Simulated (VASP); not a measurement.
# Al2Cl: structure and properties in VASP, part 2 of 5

Aim: relax Al2Cl, then compute properties on the relaxed cell. The cell is invented: other elements were put on sites of a known structure type. It may not be a known or stable phase.

VASP 6.6.1, plane waves and PAW; the level of theory is named at each step.

Still holding for the runs below: This run has no spin polarisation. Its electron count is odd, so without a moment it is a metal by construction. The k-mesh is coarse for a metal.

So far. Step 2 (Rough relaxation of the start cell): It ends with forces that vanish by symmetry and a pressure of 0.17 GPa. The relaxed cell has a = 6.958 Å (conventional setting).

### 3. Relaxing cell and atoms (revTPSS + D4)

Level of this step: revTPSS with D4; plane waves and PAW (Al, Cl); invented cell (VASP).

Properties are meant for the cell that this level of theory prefers, so cell and atoms are relaxed first (ISIF = 3) until forces and stress are small; EDIFFG sets the threshold.

INCAR reads:

```
SYSTEM = Al2Cl
PREC = Accurate
ENCUT = 400
EDIFF = 1E-06
NELM = 100
ISMEAR = 0
SIGMA = 0.05
LREAL = .FALSE.
ALGO = Normal
METAGGA = RTPSS
IVDW = 13
VDW_S6 = 1
VDW_S8 = 1.53089454
VDW_A1 = 0.44880597
VDW_A2 = 4.64042317
LASPH = .TRUE.
NBANDS = 12
LORBIT = 11
LWAVE = .FALSE.
LCHARG = .FALSE.
IBRION = 2
NSW = 60
ISIF = 3
EDIFFG = -0.01
```

POSCAR reads:

```
Al2Cl
1.0
    0.0000000000      3.4789718857      3.4789718857
    3.4789718857      0.0000000000      3.4789718857
    3.4789718857      3.4789718857      0.0000000000
Al Cl
2 1
Direct
    0.2500000000      0.2500000000      0.2500000000
    0.7500000000      0.7500000000      0.7500000000
    0.0000000000      0.0000000000      0.0000000000
```

KPOINTS reads:

```
Automatic mesh
0
Gamma
6 6 6
0 0 0
```

Potentials, in the order of the species: Al and Cl (PBE family, release 64).

The run is started by

```console
$ mpirun -np 1 vasp_std
```

The log of the run:

```text
[banner, memory and clock lines left out]
running    1 mpi-ranks, on    1 nodes
 distrk:  each k-point on    1 cores,    1 groups
 distr:  one band on    1 cores,    1 groups

 POSCAR found type information on POSCAR AlCl
 POSCAR found :  2 types and       3 ions
 [... a notice as in an earlier step ...]

 LDA part: xc-table for (None), standard interpolation
 POSCAR, INCAR and KPOINTS ok, starting setup
 FFT: planning ... GRIDC
 FFT: planning ... GRID_SOFT
 FFT: planning ... GRID
 WAVECAR not read
 entering main loop
       N       E                     dE             d eps       ncg     rms          rms(c)
DAV:   1     0.333333901170E+02    0.33333E+02   -0.38774E+03   384   0.687E+02
DAV:   2    -0.729382503194E+01   -0.40627E+02   -0.37623E+02   544   0.150E+02
DAV:   3    -0.122781988162E+02   -0.49844E+01   -0.48558E+01   492   0.521E+01
DAV:   4    -0.123966654801E+02   -0.11847E+00   -0.11829E+00   456   0.101E+01
DAV:   5    -0.124002563275E+02   -0.35908E-02   -0.35899E-02   552   0.160E+00    0.874E+00
DAV:   6    -0.116275208326E+02    0.77274E+00   -0.98428E+00   396   0.348E+01    0.449E+00
DAV:   7    -0.116095670209E+02    0.17954E-01   -0.39731E-01   472   0.392E+00    0.273E+00
DAV:   8    -0.116180982209E+02   -0.85312E-02   -0.41324E-02   428   0.132E+00    0.107E+00
DAV:   9    -0.116124734225E+02    0.56248E-02   -0.15518E-02   456   0.720E-01    0.729E-01
DAV:  10    -0.116132241688E+02   -0.75075E-03   -0.47173E-03   416   0.455E-01    0.270E-01
DAV:  11    -0.116131707116E+02    0.53457E-04   -0.21490E-04   428   0.124E-01    0.187E-01
DAV:  12    -0.116131834576E+02   -0.12746E-04   -0.35102E-05   444   0.447E-02    0.237E-02
DAV:  13    -0.116131840150E+02   -0.55742E-06   -0.23030E-06   424   0.115E-02
   1 F= -.12884881E+02 E0= -.12884053E+02  d E =-.128849E+02
 curvature:   0.00 expect dE= 0.000E+00 dE for cont linesearch  0.000E+00
 trial: gam= 0.00000 g(F)=  0.833E-45 g(S)=  0.756E-03 ort = 0.000E+00 (trialstep = 0.100E+01)
 search vector abs. value=  0.756E-03
 bond charge predicted
       N       E                     dE             d eps       ncg     rms          rms(c)
DAV:   1    -0.116116304618E+02    0.15530E-02   -0.39185E-02   412   0.126E+00    0.288E-01
DAV:   2    -0.116100240988E+02    0.16064E-02   -0.66388E-03   440   0.495E-01    0.707E-02
DAV:   3    -0.116101082102E+02   -0.84111E-04   -0.82643E-04   404   0.188E-01    0.113E-01
DAV:   4    -0.116101045844E+02    0.36258E-05   -0.11178E-05   464   0.283E-02    0.993E-02
DAV:   5    -0.116100970208E+02    0.75636E-05   -0.12329E-05   400   0.263E-02    0.361E-02
DAV:   6    -0.116100933730E+02    0.36478E-05   -0.60759E-06   432   0.176E-02    0.892E-03
DAV:   7    -0.116100932977E+02    0.75365E-07   -0.31982E-07   216   0.446E-03
   2 F= -.12883666E+02 E0= -.12882836E+02  d E =0.121550E-02
 trial-energy change:    0.001216  1 .order    0.001105   -0.000756    0.002965
 step:   0.1771(harm=  0.2031)  dis= 0.00000  next Energy=   -12.884948 (dE=-0.663E-04)
 bond charge predicted
       N       E                     dE             d eps       ncg     rms          rms(c)
DAV:   1    -0.116137155144E+02   -0.36221E-02   -0.26662E-02   404   0.104E+00    0.238E-01
DAV:   2    -0.116125899155E+02    0.11256E-02   -0.45877E-03   448   0.410E-01    0.588E-02
DAV:   3    -0.116126562428E+02   -0.66327E-04   -0.54911E-04   396   0.154E-01    0.901E-02
DAV:   4    -0.116126565645E+02   -0.32169E-06   -0.75931E-06   448   0.232E-02
   3 F= -.12884944E+02 E0= -.12884115E+02  d E =-.622578E-04
 curvature:  -0.10 expect dE=-0.213E-07 dE for cont linesearch -0.213E-07
 trial: gam=-0.01641 g(F)=  0.633E-45 g(S)=  0.210E-06 ort = 0.126E-04 (trialstep = 0.835E+00)
 search vector abs. value=  0.159E-09
 reached required accuracy - stopping structural energy minimisation
```

Run time: 39 s. Hardware: 1 MPI rank of Intel Xeon 6975P-C (Granite Rapids), shared host; peak memory 0.17 GiB.

Parts of OUTCAR (step 3):

```text
  LATTYP: Found a face centered cubic cell.
 ALAT       =     6.9579437714

The static configuration has the point symmetry O_h .

 Found     16 irreducible k-points:

   k-points           NKPTS =     16   k-points in BZ     NKDIM =     16   number of bands    NBANDS=     12

   dimension x,y,z NGX =    32 NGY =   32 NGZ =   32
   dimension x,y,z NGXF=    64 NGYF=   64 NGZF=   64

   ENCUT  =  400.0 eV  29.40 Ry    5.42 a.u.   8.02  8.02  8.02*2*pi/ulx,y,z

   NELECT =      13.0000    total number of electrons

 E-fermi :   3.5417

 k-point     1 :       0.0000    0.0000    0.0000
  band No.  band energies     occupation
    ...
      2      -2.3006      2.00000
      3      -1.4040      2.00000
      4      -1.4040      2.00000
      5      -1.4040      2.00000
      6       2.7790      2.00000
      7       3.8125      0.00000
      8       3.8125      0.00000
      9       3.8125      0.00000
     10       7.7225      0.00000
     11       7.7225      0.00000
    ...

 k-point     2 :       0.1667    0.0000    0.0000
  band No.  band energies     occupation
    ...
      2      -2.7925      2.00000
      3      -1.4583      2.00000
      4      -1.4583      2.00000
      5      -0.8478      2.00000
      6       1.8828      2.00000
      7       4.0086      0.00000
      8       4.0086      0.00000
      9       5.0680      0.00000
     10       6.7394      0.00000
     11       6.7394      0.00000
    ...

  DFT-D4 for vdW energy calculation

  Edisp (eV):   -1.27229

  Total       0.00209     0.00209     0.00209     0.00000     0.00000    -0.00000
  in kB       0.03968     0.03968     0.03968     0.00000     0.00000    -0.00000
  external pressure =        0.04 kB  Pullay stress =        0.00 kB

  energy-cutoff  :      400.00
  volume of cell :       84.30
      direct lattice vectors                 reciprocal lattice vectors
     0.000000000  3.480211908  3.480211908    -0.143669412  0.143669412  0.143669412
     3.480211908  0.000000000  3.480211908     0.143669412 -0.143669412  0.143669412
     3.480211908  3.480211908 -0.000000000     0.143669412  0.143669412 -0.143669412

 POSITION                                       TOTAL-FORCE (eV/Angst)
 -----------------------------------------------------------------------------------
      1.74011      1.74011      1.74011         0.000000      0.000000      0.000000
      5.22032      5.22032      5.22032        -0.000000     -0.000000     -0.000000
      0.00000      0.00000      0.00000        -0.000000      0.000000      0.000000
 -----------------------------------------------------------------------------------
    total drift:                               -0.000000     -0.000000     -0.000000

  FREE ENERGIE OF THE ION-ELECTRON SYSTEM (eV)
  ---------------------------------------------------
  free  energy   TOTEN  =       -12.8849437090 eV

  energy  without entropy=      -12.8832870554  energy(sigma->0) =      -12.88411538

 total charge
# of ion       s       p       d       tot
------------------------------------------
    1        0.647   0.117   0.000   0.763
    2        0.647   0.117   0.000   0.763
    3        1.604   3.442   0.000   5.045
--------------------------------------------------
tot          2.897   3.675   0.000   6.572

[... 2 parts as in an earlier step ...]

[... 7 further parts left out ...]
```

CONTCAR:

```
Al2Cl
   1.00000000000000
     0.0000000000000000    3.4802119081708205    3.4802119081708205
     3.4802119081708205    0.0000000000000000    3.4802119081708205
     3.4802119081708205    3.4802119081708205   -0.0000000000000000
  Al              Cl
     2     1
Direct
     0.2500000000000000    0.2500000000000000    0.2500000000000000
     0.7500000000000000    0.7500000000000000    0.7500000000000000
     0.0000000000000000    0.0000000000000000    0.0000000000000000
```

Little changed from the start: no atom moved by 0.005 Å and no cell edge by 0.1 %.

This step gave:

* irreducible k-points: 16
* energy at zero smearing: -12.88 eV
* Fermi energy: 3.542 eV
* pressure: 0.003968 GPa
* SCF cycles over all ionic steps: 24

It ends with forces that vanish by symmetry and a pressure of 0.00 GPa.

### 4. Single point with fields (revTPSS + D4)

The relaxed cell gets a fresh self-consistent run, on a basis set for its own volume, to fix the density and to check the remaining stress.

INCAR, as its differences from that of step 3:

```diff
@@ -19,6 +19,5 @@
 LWAVE = .FALSE.
-LCHARG = .FALSE.
-IBRION = 2
-NSW = 60
-ISIF = 3
-EDIFFG = -0.01
+LCHARG = .TRUE.
+ISIF = 2
+LELF = .TRUE.
+LVHAR = .TRUE.
```

POSCAR reads:

```
Al2Cl
1.0
    0.0000000000      3.4802119082      3.4802119082
    3.4802119082      0.0000000000      3.4802119082
    3.4802119082      3.4802119082      0.0000000000
Al Cl
2 1
Direct
    0.2500000000      0.2500000000      0.2500000000
    0.7500000000      0.7500000000      0.7500000000
    0.0000000000      0.0000000000      0.0000000000
```

KPOINTS is that of step 3.

The run is started by

```console
$ mpirun -np 1 vasp_std
```

The log of the run:

```text
[... set-up lines as in an earlier step ...]
 entering main loop
       N       E                     dE             d eps       ncg     rms          rms(c)
DAV:   1     0.338642646042E+02    0.33864E+02   -0.38278E+03   384   0.690E+02
DAV:   2    -0.746933316132E+01   -0.41334E+02   -0.37740E+02   576   0.145E+02
DAV:   3    -0.122861185003E+02   -0.48168E+01   -0.47295E+01   496   0.455E+01
DAV:   4    -0.124042437652E+02   -0.11813E+00   -0.11802E+00   468   0.102E+01
DAV:   5    -0.124077468805E+02   -0.35031E-02   -0.35029E-02   516   0.157E+00    0.872E+00
DAV:   6    -0.116272301815E+02    0.78052E+00   -0.98206E+00   384   0.347E+01    0.448E+00
DAV:   7    -0.116090850483E+02    0.18145E-01   -0.39838E-01   484   0.393E+00    0.273E+00
DAV:   8    -0.116176171693E+02   -0.85321E-02   -0.41292E-02   416   0.133E+00    0.108E+00
DAV:   9    -0.116119808492E+02    0.56363E-02   -0.15474E-02   456   0.719E-01    0.731E-01
DAV:  10    -0.116127299129E+02   -0.74906E-03   -0.48440E-03   416   0.459E-01    0.272E-01
DAV:  11    -0.116126747513E+02    0.55162E-04   -0.22251E-04   420   0.125E-01    0.187E-01
DAV:  12    -0.116126877538E+02   -0.13002E-04   -0.35411E-05   444   0.449E-02    0.238E-02
DAV:  13    -0.116126883284E+02   -0.57461E-06   -0.22081E-06   424   0.113E-02
   1 F= -.12884975E+02 E0= -.12884147E+02  d E =-.165660E-02
```

Elapsed: 18 s, on 1 MPI rank; peak memory 0.17 GiB.

From OUTCAR (step 4):

```text
  LATTYP: Found a face centered cubic cell.
 ALAT       =     6.9604238164

The static configuration has the point symmetry O_h .

 Found     16 irreducible k-points:

   ENCUT  =  400.0 eV  29.40 Ry    5.42 a.u.   8.03  8.03  8.03*2*pi/ulx,y,z

   NELECT =      13.0000    total number of electrons

 E-fermi :   3.5407

 k-point     1 :       0.0000    0.0000    0.0000
  band No.  band energies     occupation
    ...
      2      -2.3018      2.00000
      3      -1.4034      2.00000
      4      -1.4034      2.00000
      5      -1.4034      2.00000
      6       2.7769      2.00000
      7       3.8105      0.00000
      8       3.8105      0.00000
      9       3.8105      0.00000
     10       7.7208      0.00000
     11       7.7208      0.00000
    ...

 k-point     2 :       0.1667    0.0000    0.0000
  band No.  band energies     occupation
    ...
      2      -2.7932      2.00000
      3      -1.4579      2.00000
      4      -1.4579      2.00000
      5      -0.8481      2.00000
      6       1.8810      2.00000
      7       4.0067      0.00000
      8       4.0067      0.00000
      9       5.0660      0.00000
     10       6.7376      0.00000
     11       6.7376      0.00000
    ...

  DFT-D4 for vdW energy calculation

  Edisp (eV):   -1.27229

  Total       0.00002     0.00002     0.00002     0.00000     0.00000     0.00000
  in kB       0.00030     0.00030     0.00030     0.00000     0.00000     0.00000
  external pressure =        0.00 kB  Pullay stress =        0.00 kB

  energy-cutoff  :      400.00
  volume of cell :       84.30
      direct lattice vectors                 reciprocal lattice vectors
     0.000000000  3.480211908  3.480211908    -0.143669412  0.143669412  0.143669412
     3.480211908  0.000000000  3.480211908     0.143669412 -0.143669412  0.143669412
     3.480211908  3.480211908  0.000000000     0.143669412  0.143669412 -0.143669412

 POSITION                                       TOTAL-FORCE (eV/Angst)
 -----------------------------------------------------------------------------------
      1.74011      1.74011      1.74011        -0.000000     -0.000000      0.000000
      5.22032      5.22032      5.22032         0.000000      0.000000     -0.000000
      0.00000      0.00000      0.00000        -0.000000     -0.000000     -0.000000
 -----------------------------------------------------------------------------------
    total drift:                                0.000000     -0.000000      0.000000

  FREE ENERGIE OF THE ION-ELECTRON SYSTEM (eV)
  ---------------------------------------------------
  free  energy   TOTEN  =       -12.8849754728 eV

  energy  without entropy=      -12.8833188768  energy(sigma->0) =      -12.88414717

 total charge
# of ion       s       p       d       tot
------------------------------------------
    1        0.647   0.117   0.000   0.763
    2        0.647   0.117   0.000   0.763
    3        1.604   3.441   0.000   5.045
--------------------------------------------------
tot          2.897   3.674   0.000   6.571

[... 4 parts as in an earlier step ...]

[... 6 further parts left out ...]
```

This step gave:

```yaml
scf_cycles: 13
fermi_energy: 3.541 eV
pressure: 3.00e-5 GPa
```

Valence electrons inside each PAW sphere by angular momentum. Sphere charges, by row:

```tsv
atom	s (e)	p (e)	d (e)	tot (e)
Al1	0.647	0.117	0	0.763
Al2	0.647	0.117	0	0.763
Cl3	1.604	3.441	0	5.045
```

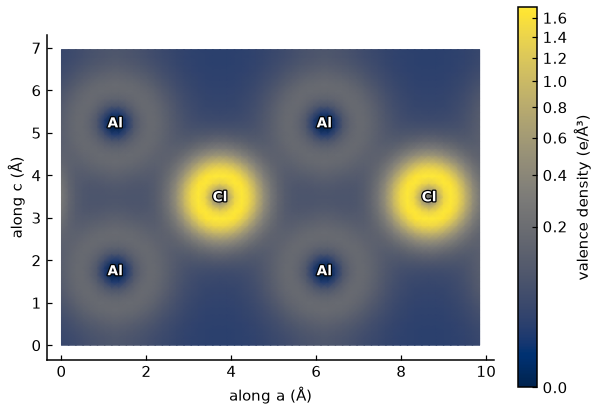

Valence density in the ac plane of a cell with a along [110], b along [-110] and c along [001] of the cube at fractional y = 0.000, with atoms of Al and Cl within 0.2 Å of it. It is the smooth field of the valence electrons, not physical close to the nuclei. The map starts off the cell's origin, so that atoms lie inside it. The colour scale is stretched toward low values.

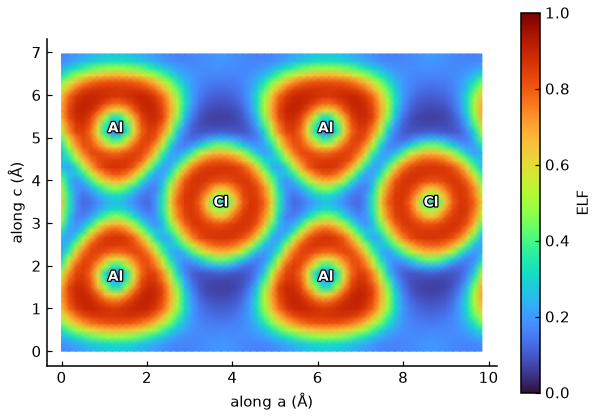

ELF in the ac plane of a cell with a along [110], b along [-110] and c along [001] of the cube at fractional y = 0.000, with atoms of Al and Cl within 0.2 Å of it. It is the smooth field of the valence electrons, not physical close to the nuclei. The map starts off the cell's origin, so that atoms lie inside it.

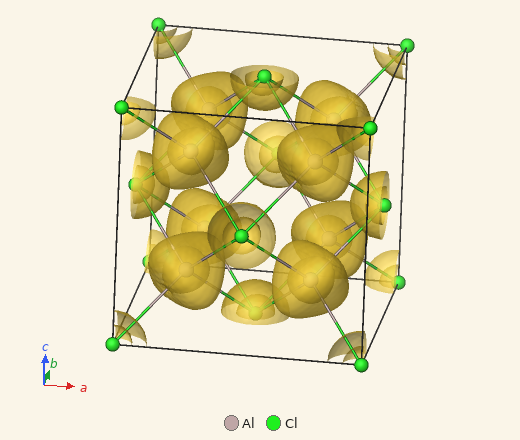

Surface of ELF = 0.82.

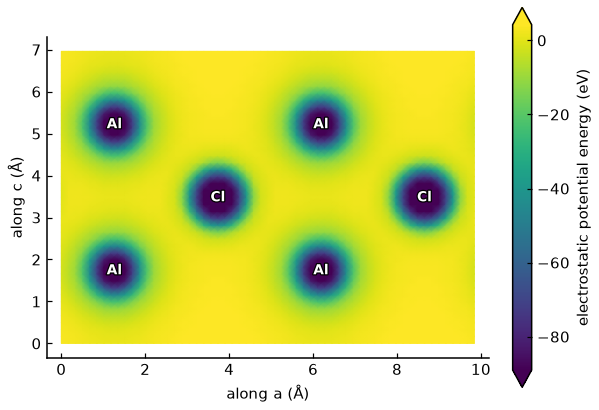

Electrostatic potential energy in the ac plane of a cell with a along [110], b along [-110] and c along [001] of the cube at fractional y = 0.000, with atoms of Al and Cl within 0.2 Å of it. With pseudopotentials it is smooth inside the atoms' cores, unlike the true potential. The map starts off the cell's origin, so that atoms lie inside it.

In this run the pressure is 0.00 GPa, small enough to go on.

[end of part 2 of 5]

[Lines on the potential files, build, host, timing and source positions are cut from VASP's logs without a mark.]

[Logs are printed without paths, hosts, clocks, repeated set-up lines and the standing remarks that a program may print on its own settings, such as how far it seeks lower states.]

[Hosts, paths, dates, database ids (printed as entryN), source tags and the programs' standing remarks are cut or masked in the printed files.]

[A measured line is paired with the nearest computed mode of its activity, which favours agreement.]

[In band tables of VASP the shares of atoms and orbitals are scaled to a sum of 1 inside the atoms' spheres.]
